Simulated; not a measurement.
# From density of states to photoemission: MgI₂

MgI₂ (space group P3̄m1, No. 164); a = 4.140 Å and c = 6.880 Å. Calculated with the r²SCAN functional (a plane-wave cutoff of 500 eV and 6 × 6 × 4 k-points); the density of states was taken on 12 × 12 × 8 k-points. Each shell's density of states is weighted with its atomic cross section and broadened (Gaussian of 0.45 eV, Lorentzian of 0.2 eV growing by 0.05 eV per eV of depth).

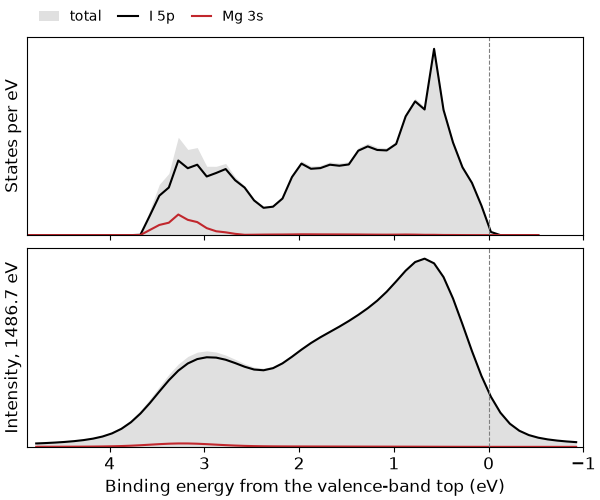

Nearly all filled states in the plot are I 5p, so the spectrum follows the density of states. In the plot the spectrum peaks at 0.7 eV (I 5p, 100 %) and 3.0 eV (I 5p, 94 %). Another strong line lies outside the plot: I 5s at 11.6 eV.

The levels are Kohn–Sham ones, so measured peaks can lie elsewhere, and satellites and background are missing. Spin–orbit coupling is left out; with I it would split and shift some states.

Measured cost: 55 s on 2 threads of AMD EPYC 7R43 (Zen 3), shared host (SCF, bands and DOS, r2SCAN, MgI2, 3 atoms, k-mesh 6×6×4, cutoff 500 eV, dense mesh 12×12×8).
